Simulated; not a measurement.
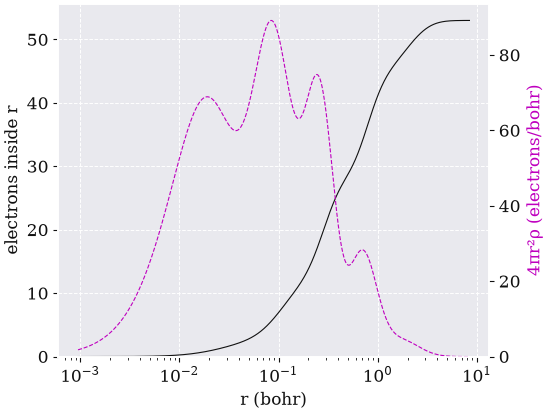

A free I atom in the configuration [Kr] 4d10 5s2 5p5 (high spin). All numbers are computed, not measured: scalar-relativistic Kohn-Sham, BLYP, spin-polarised, spherical densities, point nucleus (the in-house radial solver).

The plot shows the number of electrons inside radius r (solid) and the radial density 4πr²ρ (dashed).

Question: Describe it and give its main numbers.

Answer: The count levels off at 53 electrons. Half of them lie within 0.417 bohr, 90 % within 1.78 bohr and 99 % within 3.77 bohr. The radial density has minima at 0.0370, 0.159 and 0.511 bohr, where the count stands at 2.0, 11.1 and 29.0; these part the shells that the density resolves.

Run time: the run behind this needed 0.23 s on one thread (processor not recorded).
